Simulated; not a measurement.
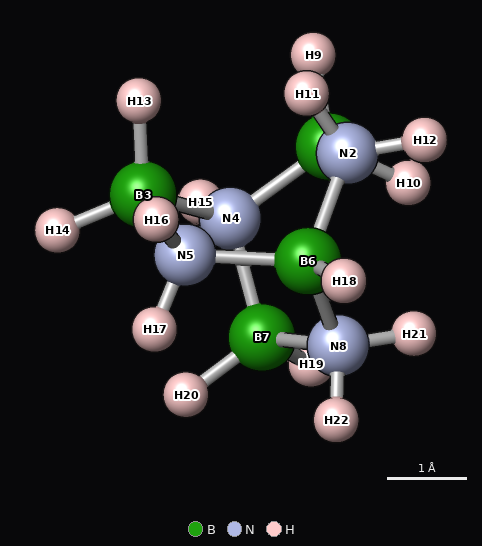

Fig. 1: The structure (ball-and-stick view, seen at a tilt; atoms are numbered from 1 in the order of the input).

B$_{4}$N$_{4}$H$_{14}$: single-point calculation

System: B$_{4}$N$_{4}$H$_{14}$ (B4N4 wurtzite atom sphere).
Method: RKS wB97/6-31++G**.

The geometry comes from this level: PBE0-D4/def2-SVP. Figures and captions count atoms from 1; the log counts them from 0 in places.

Input file
```yaml
crystal:
  periodic: [false, false, false]
  atoms:
    - {symbol: B, position_ang: [-1.385985, -0.549872, -0.787075]}
    - {symbol: N, position_ang: [-1.111448, -0.916368, 0.765411]}
    - {symbol: B, position_ang: [1.164952, -0.927159, -0.791141]}
    - {symbol: N, position_ang: [-0.002616, -0.003772, -1.282608]}
    - {symbol: N, position_ang: [1.353400, -0.502505, 0.759438]}
    - {symbol: B, position_ang: [0.002686, 0.003953, 1.369135]}
    - {symbol: B, position_ang: [0.216187, 1.470335, -0.796295]}
    - {symbol: N, position_ang: [-0.237307, 1.425323, 0.756893]}
    - {symbol: H, position_ang: [-1.731343, -1.560173, -1.381035]}
    - {symbol: H, position_ang: [-2.254967, 0.320633, -0.800320]}
    - {symbol: H, position_ang: [-0.812315, -1.891170, 0.817527]}
    - {symbol: H, position_ang: [-1.980405, -0.863177, 1.293659]}
    - {symbol: H, position_ang: [0.846017, -2.115130, -0.800040]}
    - {symbol: H, position_ang: [2.209270, -0.722069, -1.391242]}
    - {symbol: H, position_ang: [-0.004631, -0.006775, -2.299967]}
    - {symbol: H, position_ang: [1.744303, -1.280612, 1.287365]}
    - {symbol: H, position_ang: [2.048526, 0.243831, 0.806379]}
    - {symbol: H, position_ang: [0.005059, 0.007571, 2.592335]}
    - {symbol: H, position_ang: [-0.486809, 2.270710, -1.394614]}
    - {symbol: H, position_ang: [1.404466, 1.787815, -0.812546]}
    - {symbol: H, position_ang: [-1.230949, 1.654315, 0.808418]}
    - {symbol: H, position_ang: [0.243897, 2.154306, 1.280333]}
basis:
  gaussian: {orbitals: "6-31++G**", final_grid: {core_spheres: 20, valence_spheres: 16, degree: 47}}
hamiltonian: {xc: {name: wB97}}
scf: {omitted_lower_state_checks: [starts]}
output: {forces: true}
```

Machine: 4 threads of Arm Neoverse V2, 23 GiB of memory available, shared host.

Launch command:
```bash
dft run in.yaml --threads 4 --pin off --events-out ev --progress --plain --max-ram 4787MiB
```

Output
```
Functional definition: wB97
  name "wB97"
  cite "Chai & Head-Gordon, J. Chem. Phys. 128, 084106 (2008) doi:10.1063/1.2834918"
  cite "Becke, J. Chem. Phys. 107, 8554 (1997) doi:10.1063/1.475007"
  parameter omega = 0.4/bohr
  parameter cx1 = 1.13116
  parameter cx2 = -2.74915
  parameter cx3 = 12.0900
  parameter cx4 = -5.71642
  parameter css1 = -2.55352
  parameter css2 = 11.8926
  parameter css3 = -26.9452
  parameter css4 = 17.0927
  parameter cos1 = 3.99051
  parameter cos2 = -17.0066
  parameter cos3 = 1.07292
  parameter cos4 = 8.88211
  # The coefficients of nought are those of the uniform gas.
  exchange = spin_sum(e_x_unif_sr(omega)*poly(b97_u_x, 1, cx1, cx2, cx3, cx4)) + exact_x_lr(omega)
  correlation = spin_sum(e_c_pw_same_spin*poly(b97_u_same, 1, css1, css2, css3, css4))
      + integral(e_c_pw_opposite_spin*poly(b97_u_opposite, 1, cos1, cos2, cos3, cos4))
these checks for a lower state are left out or cut short: starts
2384 factors; their error is unknown
914 factors; integrals over basis functions are off by at most 1.2e-5 eV
mean field evaluation 1: about -8885.5864 eV, gradient 7.9e1 eV
mean field evaluation 2: about -8888.3864 eV, gradient 7.3e1 eV
mean field evaluation 4: about -8898.8005 eV, gradient 1.7e0 eV
mean field evaluation 8: about -8898.8155 eV, gradient 3.1e-2 eV
mean field evaluation 16: about -8898.6932 eV, gradient 1.7e-4 eV
mean field -8898.69317146 eV, -327.0209423003 hartree, gradient 2.5e-5 eV, S^2 0.000000; 0 other end points of the search recorded, 0 dependent functions left out
the calculation of the forces begins
reference -8898.69313536 eV, -327.0209409737 hartree; 31, 31 occupied and 205, 205 virtual orbitals, 2384 factors
Total energy: -8898.69313536 eV, -327.0209409737 hartree
Atom 0 at    -1.385985    -0.549872    -0.787075 Å, force    -0.480513    -0.094512    -0.351140 eV/Å
Atom 1 at    -1.111448    -0.916368     0.765411 Å, force    -0.138439    -0.286135     0.157224 eV/Å
Atom 2 at     1.164952    -0.927159    -0.791141 Å, force     0.320749    -0.369996    -0.351918 eV/Å
Atom 3 at    -0.002616    -0.003772    -1.282608 Å, force    -0.000958     0.000418    -0.203459 eV/Å
Atom 4 at     1.353400    -0.502505     0.759438 Å, force     0.318420     0.023769     0.154672 eV/Å
Atom 5 at     0.002686     0.003953     1.369135 Å, force     0.000622     0.002130     0.609047 eV/Å
Atom 6 at     0.216187     1.470335    -0.796295 Å, force     0.158085     0.461856    -0.354434 eV/Å
Atom 7 at    -0.237307     1.425323     0.756893 Å, force    -0.178729     0.262180     0.155353 eV/Å
Atom 8 at    -1.731343    -1.560173    -1.381035 Å, force     0.059272     0.086028     0.067962 eV/Å
Atom 9 at    -2.254967     0.320633    -0.800320 Å, force     0.088513    -0.053495     0.024684 eV/Å
Atom 10 at    -0.812315    -1.891170     0.817527 Å, force    -0.045000     0.057792     0.005985 eV/Å
Atom 11 at    -1.980405    -0.863177     1.293659 Å, force     0.052891     0.003472    -0.020078 eV/Å
Atom 12 at     0.846017    -2.115130    -0.800040 Å, force     0.001771     0.103203     0.025207 eV/Å
Atom 13 at     2.209270    -0.722069    -1.391242 Å, force    -0.103923     0.008306     0.068661 eV/Å
Atom 14 at    -0.004631    -0.006775    -2.299967 Å, force     0.000115     0.000107     0.059497 eV/Å
Atom 15 at     1.744303    -1.280612     1.287365 Å, force    -0.029571     0.044026    -0.019812 eV/Å
Atom 16 at     2.048526     0.243831     0.806379 Å, force    -0.026992    -0.068036     0.005592 eV/Å
Atom 17 at     0.005059     0.007571     2.592335 Å, force    -0.000343    -0.000438    -0.113296 eV/Å
Atom 18 at    -0.486809     2.270710    -1.394614 Å, force     0.045331    -0.093921     0.068460 eV/Å
Atom 19 at     1.404466     1.787815    -0.812546 Å, force    -0.090298    -0.049629     0.025519 eV/Å
Atom 20 at    -1.230949     1.654315     0.808418 Å, force     0.072494     0.010559     0.005944 eV/Å
Atom 21 at     0.243897     2.154306     1.280333 Å, force    -0.023496    -0.047684    -0.019670 eV/Å
Dipole moment:     0.002387     0.003108     1.151773 e Å
Checks for a lower state left out: starts
```

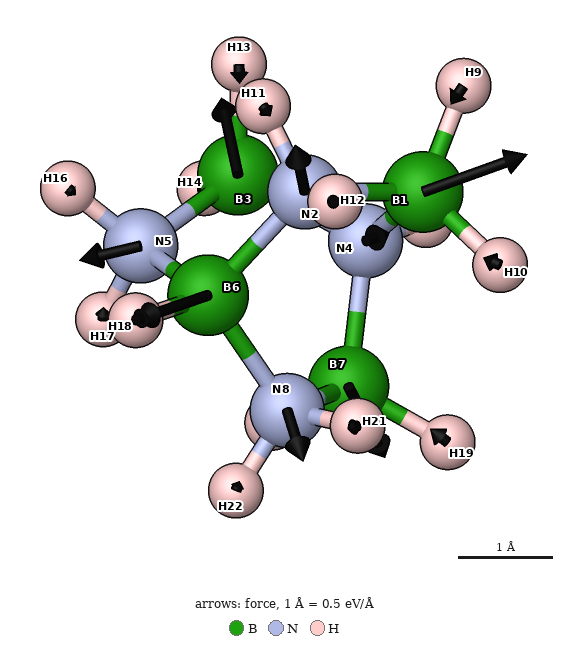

Fig. 2: Forces on the atoms as black arrows (ball-and-stick view, seen at a tilt; atoms are numbered from 1 in the order of the input). The largest act on B6 (0.61 eV/Å); B1, B3, B7 (0.60 eV/Å); N2, N5, N8 (0.35 eV/Å); N4 (0.20 eV/Å). The geometry is not a stationary point of this energy.

Summary

| quantity | value |
| --- | --- |
| outcome | converged |
| total energy | −8898.6931 eV |
| SCF solution under orbital rotations | stable |
| largest force (length of the vector) | 0.609 eV/Å |
| dipole moment | 5.53 D |
| wall time | 11 s (CPU time 39 s) |
| peak memory | 0.75 GiB |
